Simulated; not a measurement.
**C5H4F6: one molecule under many settings**

How do the results and run time of C5H4F6 respond when the settings are drawn wide?

Program: an electronic-structure code, Gaussian basis. Level of theory: the settings change from run to run. These are calculated values, not measurements.

## Step 1: The molecule

The structure was relaxed beforehand with PBE0-D4 in a triple-zeta def2 set.

SMILES `F[C@H]1CC(F)(F)[C@H](F)C1(F)F`, 15 atoms, charge 0, spin multiplicity 1.

Atoms are counted from 1 here; the program's logs count them from 0.

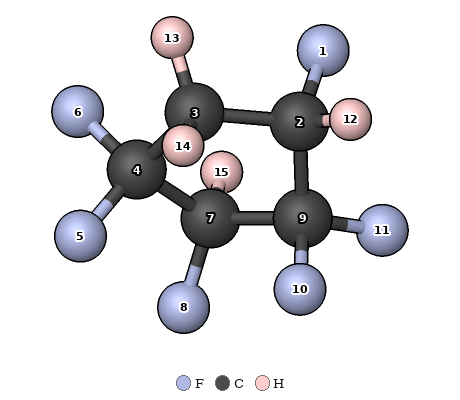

The geometry (fluorine light blue, carbon dark grey, hydrogen pink); atoms are numbered from 1 in the order of the file.

Geometry (Å):

```xyz
15
C5H4F6
F    -1.97365   -0.69526   -0.50527
C    -0.62615   -0.93944   -0.65551
C     0.06136    0.26746   -1.27022
C     0.43975    1.18462   -0.10349
F     1.75640    1.47460   -0.11963
F    -0.22260    2.36578   -0.15929
C     0.07448    0.42744    1.18861
F     0.95434    0.62882    2.19700
C    -0.00210   -1.02626    0.73734
F     1.24289   -1.54338    0.61132
F    -0.69044   -1.80635    1.58218
H    -0.49870   -1.86848   -1.21330
H    -0.58893    0.77306   -1.98272
H     0.97738   -0.03537   -1.77789
H    -0.92603    0.74195    1.50017
```

## Step 2: CAM-B3LYP/ANO-RCC-VTZP

Options: D3(BJ) with three-body dispersion.

in.yaml reads:

```yaml
crystal:
  periodic: [false, false, false]
  atoms:
    - {symbol: F, position_ang: [-1.973655, -0.695261, -0.505271]}
    - {symbol: C, position_ang: [-0.626154, -0.939436, -0.655515]}
    - {symbol: C, position_ang: [0.061357, 0.267458, -1.270217]}
    - {symbol: C, position_ang: [0.439754, 1.184622, -0.103491]}
    - {symbol: F, position_ang: [1.756397, 1.474604, -0.119627]}
    - {symbol: F, position_ang: [-0.222604, 2.365784, -0.159295]}
    - {symbol: C, position_ang: [0.074484, 0.427442, 1.188611]}
    - {symbol: F, position_ang: [0.954337, 0.628818, 2.196998]}
    - {symbol: C, position_ang: [-0.002095, -1.026262, 0.737340]}
    - {symbol: F, position_ang: [1.242894, -1.543383, 0.611319]}
    - {symbol: F, position_ang: [-0.690438, -1.806352, 1.582178]}
    - {symbol: H, position_ang: [-0.498703, -1.868477, -1.213297]}
    - {symbol: H, position_ang: [-0.588930, 0.773063, -1.982715]}
    - {symbol: H, position_ang: [0.977383, -0.035367, -1.777886]}
    - {symbol: H, position_ang: [-0.926028, 0.741946, 1.500167]}
basis:
  gaussian: {orbitals: ANO-RCC-VTZP}
hamiltonian: {xc: {name: CAM-B3LYP}, dispersion: d3bjatm}
output: {forces: true}
```

Started as:

```bash
$ dft run in.yaml --threads 4 --pin off --events-out ev --progress --plain --max-ram 66560MiB --backend cuda --devices 0, --max-vram 37GiB
```

The log of the run:

```text
Functional definition: CAM-B3LYP
  name "CAM-B3LYP"
  cite "Yanai, Tew & Handy, Chem. Phys. Lett. 393, 51 (2004) doi:10.1016/j.cplett.2004.06.011"
  cite "Iikura, Tsuneda, Yanai & Hirao, J. Chem. Phys. 115, 3540 (2001) doi:10.1063/1.1383587"
  cite "Becke, Phys. Rev. A 38, 3098 (1988) doi:10.1103/PhysRevA.38.3098"
  cite "Lee, Yang & Parr, Phys. Rev. B 37, 785 (1988) doi:10.1103/PhysRevB.37.785"
  cite "Vosko, Wilk & Nusair, Can. J. Phys. 58, 1200 (1980) doi:10.1139/p80-159"
  parameter alpha = 0.19
  parameter beta = 0.46
  parameter omega = 0.33/bohr
  parameter ac = 0.81
  # Exact exchange under (alpha + beta erf(omega r))/r, Becke's under what is left of 1/r.
  exchange = (1 - alpha - beta)*b88_x + beta*b88_x_sr(omega) + alpha*exact_x + beta*exact_x_lr(omega)
  correlation = (1 - ac)*vwn5_c + ac*lyp_c
2569 factors; their error is unknown
670 factors; integrals over basis functions are off by at most 9.0e-6 eV
mean field evaluation 1: about -21566.2321 eV, gradient 5.9e1 eV
mean field evaluation 2: about -21566.5530 eV, gradient 6.1e1 eV
mean field evaluation 4: about -21571.4933 eV, gradient 2.9e0 eV
mean field evaluation 8: about -21571.5090 eV, gradient 3.9e-2 eV
mean field evaluation 16: about -21571.5342 eV, gradient 7.8e-5 eV
mean field -21571.53415423 eV, -792.7392584570 hartree, gradient 4.2e-5 eV, S^2 0.000000; 0 other end points of the search recorded, 0 dependent functions left out
the calculation of the forces begins
reference -21571.53433667 eV, -792.7392651616 hartree; 44, 44 occupied and 342, 342 virtual orbitals, 2569 factors
Total energy: -21571.80569492 eV, -792.7492373931 hartree
Relativity: scalar
Atom 0 at    -1.973655    -0.695261    -0.505271 Å, force    -0.107702     0.024111     0.019823 eV/Å
Atom 1 at    -0.626154    -0.939436    -0.655515 Å, force     0.199667    -0.196200    -0.081923 eV/Å
Atom 2 at     0.061357     0.267458    -1.270217 Å, force     0.028509     0.062223    -0.169877 eV/Å
Atom 3 at     0.439754     1.184622    -0.103491 Å, force    -0.045170    -0.127200     0.014375 eV/Å
Atom 4 at     1.756397     1.474604    -0.119627 Å, force     0.069732     0.033328     0.003369 eV/Å
Atom 5 at    -0.222604     2.365784    -0.159295 Å, force    -0.024829     0.073389     0.005469 eV/Å
Atom 6 at     0.074484     0.427442     1.188611 Å, force    -0.210731     0.031785    -0.054201 eV/Å
Atom 7 at     0.954337     0.628818     2.196998 Å, force     0.070153     0.006385     0.055354 eV/Å
Atom 8 at    -0.002095    -1.026262     0.737340 Å, force    -0.078011     0.096227    -0.042883 eV/Å
Atom 9 at     1.242894    -1.543383     0.611319 Å, force     0.060563    -0.035555     0.004186 eV/Å
Atom 10 at    -0.690438    -1.806352     1.582178 Å, force    -0.021014    -0.034852     0.039577 eV/Å
Atom 11 at    -0.498703    -1.868477    -1.213297 Å, force    -0.037204     0.110805     0.075623 eV/Å
Atom 12 at    -0.588930     0.773063    -1.982715 Å, force     0.063837    -0.047037     0.082613 eV/Å
Atom 13 at     0.977383    -0.035367    -1.777886 Å, force    -0.094663     0.029901     0.055924 eV/Å
Atom 14 at    -0.926028     0.741946     1.500167 Å, force     0.126864    -0.027310    -0.007430 eV/Å
Dipole moment:    -0.172739    -0.157434    -0.548306 e Å
```

Wall time 15 s (1 × H100 (card shared with other runs) with 4 threads of AMD EPYC 7R13, shared host); peak host memory 1.7 GiB.

Largest force 0.292 eV/Å, dipole 2.86 D.

## Step 3: r2SCANh/6-31G

This run has multiplicity 3, restricted open-shell orbitals, coordinates scaled by 0.96, finite nuclei, high accuracy, the search for lower states set to full.

in.yaml reads:

```yaml
crystal:
  periodic: [false, false, false]
  atoms:
    - {symbol: F, position_ang: [-1.894709, -0.667450, -0.485060]}
    - {symbol: C, position_ang: [-0.601108, -0.901858, -0.629295]}
    - {symbol: C, position_ang: [0.058902, 0.256760, -1.219409]}
    - {symbol: C, position_ang: [0.422164, 1.137237, -0.099352]}
    - {symbol: F, position_ang: [1.686141, 1.415619, -0.114841]}
    - {symbol: F, position_ang: [-0.213700, 2.271152, -0.152923]}
    - {symbol: C, position_ang: [0.071504, 0.410344, 1.141067]}
    - {symbol: F, position_ang: [0.916163, 0.603666, 2.109118]}
    - {symbol: C, position_ang: [-0.002011, -0.985212, 0.707846]}
    - {symbol: F, position_ang: [1.193178, -1.481647, 0.586866]}
    - {symbol: F, position_ang: [-0.662820, -1.734098, 1.518891]}
    - {symbol: H, position_ang: [-0.478754, -1.793738, -1.164765]}
    - {symbol: H, position_ang: [-0.565373, 0.742141, -1.903407]}
    - {symbol: H, position_ang: [0.938288, -0.033952, -1.706770]}
    - {symbol: H, position_ang: [-0.888987, 0.712268, 1.440160]}
basis:
  gaussian: {orbitals: 6-31G, nuclear_model: gaussian}
magnetization: {spin_polarized: false, initial_magnetization: 2}
hamiltonian: {xc: {name: r2SCANh}}
accuracy: high
scf: {lower_state_search: full}
output: {forces: true}
```

Started as:

```bash
$ dft run in.yaml --threads 4 --pin off --events-out ev --progress --plain --max-ram 66560MiB --backend cpu
```

The log of the run:

```text
Functional definition: r2SCANh
  name "r2SCANh"
  cite "Bursch, Neugebauer, Ehlert & Grimme, J. Chem. Phys. 156, 134105 (2022) doi:10.1063/5.0086040"
  cite "Furness, Kaplan, Ning, Perdew & Sun, J. Phys. Chem. Lett. 11, 8208 (2020) doi:10.1021/acs.jpclett.0c02405"
  cite "Furness, Kaplan, Ning, Perdew & Sun, J. Phys. Chem. Lett. 11, 9248 (2020) doi:10.1021/acs.jpclett.0c03077"
  parent r2scan
  parameter a = 0.1
  parameter k0 = 0.174
  parameter k1 = 0.065
  parameter a1 = 4.9479
  exchange = (1 - a)*r2scan_x(k0 = k0, k1 = k1, a1 = a1) + a*exact_x
  correlation = r2scan_c
2756 factors; integrals over basis functions are off by at most 4.0e-9 eV
mean field evaluation 1: about -21520.2691 eV, gradient 4.6e1 eV
mean field evaluation 2: about -21520.4464 eV, gradient 4.7e1 eV
mean field evaluation 4: about -21521.5566 eV, gradient 3.3e1 eV
mean field evaluation 8: about -21524.6616 eV, gradient 7.0e-1 eV
mean field evaluation 16: about -21524.6620 eV, gradient 6.5e-3 eV
mean field evaluation 32: about -21524.6620 eV, gradient 4.8e-7 eV
mean field evaluation 64: about -21523.6079 eV, gradient 4.9e0 eV
mean field evaluation 96: about -21089.0360 eV, gradient 4.0e2 eV
mean field evaluation 128: about -21144.9303 eV, gradient 3.5e2 eV
mean field evaluation 160: about -21099.9385 eV, gradient 4.0e2 eV
mean field evaluation 192: about -21027.8924 eV, gradient 4.2e2 eV
mean field evaluation 224: about -21088.7364 eV, gradient 3.6e2 eV
mean field evaluation 256: about -21165.6148 eV, gradient 3.4e2 eV
mean field evaluation 288: about -21524.6620 eV, gradient 4.2e-4 eV
mean field evaluation 320: about -21524.6620 eV, gradient 6.8e-2 eV
mean field evaluation 352: about -21523.5955 eV, gradient 1.6e1 eV
mean field evaluation 384: about -21524.6620 eV, gradient 6.0e-8 eV
mean field evaluation 416: about -21524.6620 eV, gradient 2.6e-5 eV
mean field evaluation 448: about -21524.6620 eV, gradient 1.2e-2 eV
mean field evaluation 480: about -21524.6614 eV, gradient 4.9e-1 eV
mean field evaluation 512: about -21520.5248 eV, gradient 4.3e1 eV
mean field evaluation 544: about -21524.6620 eV, gradient 2.4e-7 eV
mean field evaluation 576: about -21524.6620 eV, gradient 3.6e-5 eV
mean field -21524.66203799 eV, -791.0167399562 hartree, gradient 5.8e-8 eV, S^2 2.000000; 16 other end points of the search recorded, 0 dependent functions left out
the calculation of the forces begins
reference -21524.66203876 eV, -791.0167399846 hartree; 45, 43 occupied and 62, 64 virtual orbitals, 2756 factors
Total energy: -21524.66203876 eV, -791.0167399846 hartree
Atom 0 at    -1.894709    -0.667450    -0.485060 Å, force    -6.431665     0.385353     0.263327 eV/Å
Atom 1 at    -0.601108    -0.901858    -0.629295 Å, force     3.874531     1.480377    -1.195963 eV/Å
Atom 2 at     0.058902     0.256760    -1.219409 Å, force    -0.087634    -1.431903    -0.072442 eV/Å
Atom 3 at     0.422164     1.137237    -0.099352 Å, force    -2.584077    -4.217277    -0.623584 eV/Å
Atom 4 at     1.686141     1.415619    -0.114841 Å, force     6.601871     1.904545    -0.167965 eV/Å
Atom 5 at    -0.213700     2.271152    -0.152923 Å, force    -2.628008     5.006569     0.232996 eV/Å
Atom 6 at     0.071504     0.410344     1.141067 Å, force    -4.910534     0.207332    -3.835878 eV/Å
Atom 7 at     0.916163     0.603666     2.109118 Å, force     4.927578     1.256050     6.086472 eV/Å
Atom 8 at    -0.002011    -0.985212     0.707846 Å, force    -2.145326     2.986949    -2.005296 eV/Å
Atom 9 at     1.193178    -1.481647     0.586866 Å, force     7.136101    -3.878668    -0.191634 eV/Å
Atom 10 at    -0.662820    -1.734098     1.518891 Å, force    -2.698111    -3.103605     3.795357 eV/Å
Atom 11 at    -0.478754    -1.793738    -1.164765 Å, force     0.070174    -2.187849    -1.140528 eV/Å
Atom 12 at    -0.565373     0.742141    -1.903407 Å, force    -1.192554     1.348385    -1.316498 eV/Å
Atom 13 at     0.938288    -0.033952    -1.706770 Å, force     1.900437    -0.712255    -1.622163 eV/Å
Atom 14 at    -0.888987     0.712268     1.440160 Å, force    -1.832783     0.955997     1.793799 eV/Å
Dipole moment:    -0.136968    -0.173015    -0.360350 e Å
```

Wall time 2 min (4 threads of AMD EPYC 7R13, shared host); peak memory 1.1 GiB.

Largest force 8.124 eV/Å, dipole 2.03 D.

## Step 4: revPBE/def2-TZVP

Options: charge -1, multiplicity 2, restricted open-shell orbitals, a point charge of 2.00 e beside it, D4 dispersion.

in.yaml reads:

```yaml
crystal:
  periodic: [false, false, false]
  atoms:
    - {symbol: F, position_ang: [-1.973655, -0.695261, -0.505271]}
    - {symbol: C, position_ang: [-0.626154, -0.939436, -0.655515]}
    - {symbol: C, position_ang: [0.061357, 0.267458, -1.270217]}
    - {symbol: C, position_ang: [0.439754, 1.184622, -0.103491]}
    - {symbol: F, position_ang: [1.756397, 1.474604, -0.119627]}
    - {symbol: F, position_ang: [-0.222604, 2.365784, -0.159295]}
    - {symbol: C, position_ang: [0.074484, 0.427442, 1.188611]}
    - {symbol: F, position_ang: [0.954337, 0.628818, 2.196998]}
    - {symbol: C, position_ang: [-0.002095, -1.026262, 0.737340]}
    - {symbol: F, position_ang: [1.242894, -1.543383, 0.611319]}
    - {symbol: F, position_ang: [-0.690438, -1.806352, 1.582178]}
    - {symbol: H, position_ang: [-0.498703, -1.868477, -1.213297]}
    - {symbol: H, position_ang: [-0.588930, 0.773063, -1.982715]}
    - {symbol: H, position_ang: [0.977383, -0.035367, -1.777886]}
    - {symbol: H, position_ang: [-0.926028, 0.741946, 1.500167]}
basis:
  gaussian: {orbitals: def2-TZVP, point_charges: [{charge: 2.00, position_ang: [6.639, 0.998, 0.615]}]}
total_charge: -1
magnetization: {spin_polarized: false, initial_magnetization: 1}
hamiltonian: {xc: {name: revPBE}, dispersion: d4}
```

Started as:

```bash
$ dft run in.yaml --threads 4 --pin off --events-out ev --progress --plain --max-ram 66560MiB --backend cuda --devices 0, --max-vram 37GiB
```

The log of the run:

```text
Functional definition: revPBE
  name "revPBE"
  cite "Zhang & Yang, Phys. Rev. Lett. 80, 890 (1998) doi:10.1103/PhysRevLett.80.890"
  cite "Perdew, Burke & Ernzerhof, Phys. Rev. Lett. 77, 3865 (1996) doi:10.1103/PhysRevLett.77.3865"
  parameter kappa = 1.245
  parameter beta = 0.06672455060314922
  exchange = pbe_x(kappa = kappa, mu = beta*pi^2/3)
  correlation = pbe_c(beta = beta)
2012 factors; their error is unknown
mean field evaluation 1: about -21548.5044 eV, gradient 5.8e1 eV
mean field evaluation 2: about -21536.4403 eV, gradient 8.8e1 eV
mean field evaluation 4: about -21555.7091 eV, gradient 9.7e0 eV
mean field evaluation 8: about -21555.8942 eV, gradient 2.6e-1 eV
mean field evaluation 16: about -21555.8330 eV, gradient 2.3e-2 eV
mean field evaluation 32: about -21555.6469 eV, gradient 9.0e-1 eV
mean field -21555.83300062 eV, -792.1622517043 hartree, gradient 5.0e-5 eV, S^2 0.750000; 4 other end points of the search recorded, 0 dependent functions left out
reference -21555.83304924 eV, -792.1622534913 hartree; 45, 44 occupied and 320, 321 virtual orbitals, 2012 factors
Total energy: -21557.25113321 eV, -792.2143671158 hartree
```

Wall time 13 s (1 × H100 (card shared with other runs) with 4 threads of AMD EPYC 7R13, shared host); peak host memory 0.94 GiB.

## Step 5: LC-wPBE/6-31G*

Set apart from the defaults: density fitting with cc-pVTZ-jkfit.

Edit in.yaml of step 4 so:

```diff
@@ -19,5 +19,3 @@
 basis:
-  gaussian: {orbitals: def2-TZVP, point_charges: [{charge: 2.00, position_ang: [6.639, 0.998, 0.615]}]}
-total_charge: -1
-magnetization: {spin_polarized: false, initial_magnetization: 1}
-hamiltonian: {xc: {name: revPBE}, dispersion: d4}
+  gaussian: {orbitals: "6-31G*", fitting: {mean_field: cc-pVTZ-jkfit}}
+hamiltonian: {xc: {name: LC-wPBE}}
```

Started as:

```bash
$ dft run in.yaml --threads 4 --pin off --events-out ev --progress --plain --max-ram 66560MiB --backend cpu
```

The log of the run:

```text
Functional definition: LC-wPBE
  name "LC-wPBE"
  cite "Vydrov & Scuseria, J. Chem. Phys. 125, 234109 (2006) doi:10.1063/1.2409292"
  cite "Heyd & Scuseria, J. Chem. Phys. 120, 7274 (2004) doi:10.1063/1.1668634"
  cite "Ernzerhof & Perdew, J. Chem. Phys. 109, 3313 (1998) doi:10.1063/1.476928"
  cite "Perdew, Burke & Ernzerhof, Phys. Rev. Lett. 77, 3865 (1996) doi:10.1103/PhysRevLett.77.3865"
  parent pbe
  parameter omega = 0.4/bohr
  exchange = pbe_x_sr(omega) + exact_x_lr(omega)
  correlation = pbe_c
989 factors; integrals over basis functions are off by at most 1.1e-1 eV
989 factors; integrals over basis functions are off by at most 3.8e-7 eV
mean field evaluation 1: about -21533.3515 eV, gradient 5.6e1 eV
mean field evaluation 2: about -21533.8833 eV, gradient 5.8e1 eV
mean field evaluation 4: about -21538.6355 eV, gradient 1.9e0 eV
mean field evaluation 8: about -21538.6489 eV, gradient 3.2e-2 eV
mean field -21538.64891820 eV, -791.5307483232 hartree, gradient 7.5e-5 eV, S^2 0.000000; 0 other end points of the search recorded, 0 dependent functions left out
reference -21538.64891820 eV, -791.5307483233 hartree; 44, 44 occupied and 129, 129 virtual orbitals, 989 factors
Total energy: -21538.64891820 eV, -791.5307483233 hartree
```

Run time: 2.3 s. Hardware: 4 threads of AMD EPYC 7R13, shared host; peak memory 0.63 GiB.

## Step 6: r2SCAN50/pcseg-2

Set apart from the defaults: D3(BJ) dispersion, high accuracy.

Edit in.yaml of step 5 so:

```diff
@@ -19,3 +19,5 @@
 basis:
-  gaussian: {orbitals: "6-31G*", fitting: {mean_field: cc-pVTZ-jkfit}}
-hamiltonian: {xc: {name: LC-wPBE}}
+  gaussian: {orbitals: pcseg-2}
+hamiltonian: {xc: {name: r2SCAN50}, dispersion: d3bj}
+accuracy: high
+output: {forces: true}
```

Started as:

```bash
$ dft run in.yaml --threads 4 --pin off --events-out ev --progress --plain --max-ram 66560MiB --backend cuda --devices 0, --max-vram 37GiB
```

The log of the run:

```text
Warning: the engine holds no damping parameters fitted to this dispersion correction and functional, so the run takes those fitted to r2scan50 beside the three-body term, which d3bj leaves out (hamiltonian.dispersion, under Limitations)
Functional definition: r2SCAN50
  name "r2SCAN50"
  cite "Bursch, Neugebauer, Ehlert & Grimme, J. Chem. Phys. 156, 134105 (2022) doi:10.1063/5.0086040"
  cite "Furness, Kaplan, Ning, Perdew & Sun, J. Phys. Chem. Lett. 11, 8208 (2020) doi:10.1021/acs.jpclett.0c02405"
  cite "Furness, Kaplan, Ning, Perdew & Sun, J. Phys. Chem. Lett. 11, 9248 (2020) doi:10.1021/acs.jpclett.0c03077"
  parent r2scan
  parameter a = 0.5
  parameter k0 = 0.174
  parameter k1 = 0.065
  parameter a1 = 4.9479
  exchange = (1 - a)*r2scan_x(k0 = k0, k1 = k1, a1 = a1) + a*exact_x
  correlation = r2scan_c
7199 factors; integrals over basis functions are off by at most 2.6e-8 eV
mean field evaluation 1: about -21540.4849 eV, gradient 5.1e1 eV
mean field evaluation 2: about -21542.4631 eV, gradient 4.0e1 eV
mean field evaluation 4: about -21544.7521 eV, gradient 2.6e0 eV
mean field evaluation 8: about -21544.9780 eV, gradient 1.3e-1 eV
mean field evaluation 16: about -21544.9780 eV, gradient 8.8e-5 eV
mean field -21544.97799040 eV, -791.7633374367 hartree, gradient 5.1e-8 eV, S^2 0.000000; 0 other end points of the search recorded, 0 dependent functions left out
the calculation of the forces begins
reference -21544.97799098 eV, -791.7633374579 hartree; 44, 44 occupied and 342, 342 virtual orbitals, 7199 factors
Total energy: -21545.10554649 eV, -791.7680250363 hartree
Atom 0 at    -1.973655    -0.695261    -0.505271 Å, force     0.789496    -0.108708    -0.035886 eV/Å
Atom 1 at    -0.626154    -0.939436    -0.655515 Å, force    -0.318996    -0.044748     0.088328 eV/Å
Atom 2 at     0.061357     0.267458    -1.270217 Å, force     0.026056     0.054408    -0.038578 eV/Å
Atom 3 at     0.439754     1.184622    -0.103491 Å, force     0.232282     0.425297     0.045243 eV/Å
Atom 4 at     1.756397     1.474604    -0.119627 Å, force    -0.897580    -0.162169     0.014289 eV/Å
Atom 5 at    -0.222604     2.365784    -0.159295 Å, force     0.475881    -0.773548     0.045280 eV/Å
Atom 6 at     0.074484     0.427442     1.188611 Å, force     0.164295     0.065206     0.242616 eV/Å
Atom 7 at     0.954337     0.628818     2.196998 Å, force    -0.498396    -0.134031    -0.634639 eV/Å
Atom 8 at    -0.002095    -1.026262     0.737340 Å, force     0.176242    -0.355656     0.215426 eV/Å
Atom 9 at     1.242894    -1.543383     0.611319 Å, force    -0.855652     0.347170     0.081914 eV/Å
Atom 10 at    -0.690438    -1.806352     1.582178 Å, force     0.494028     0.520077    -0.577123 eV/Å
Atom 11 at    -0.498703    -1.868477    -1.213297 Å, force    -0.061235     0.345585     0.211445 eV/Å
Atom 12 at    -0.588930     0.773063    -1.982715 Å, force     0.200881    -0.156683     0.253226 eV/Å
Atom 13 at     0.977383    -0.035367    -1.777886 Å, force    -0.286402     0.091788     0.196256 eV/Å
Atom 14 at    -0.926028     0.741946     1.500167 Å, force     0.359102    -0.113988    -0.107795 eV/Å
Dipole moment:    -0.181553    -0.161259    -0.561104 e Å
```

Wall time 17 s (1 × H100 (card shared with other runs) with 4 threads of AMD EPYC 7R13, shared host); peak host memory 1.8 GiB.

Largest force 0.927 eV/Å, dipole 2.94 D.

(Part 1 of 2 ends here.)
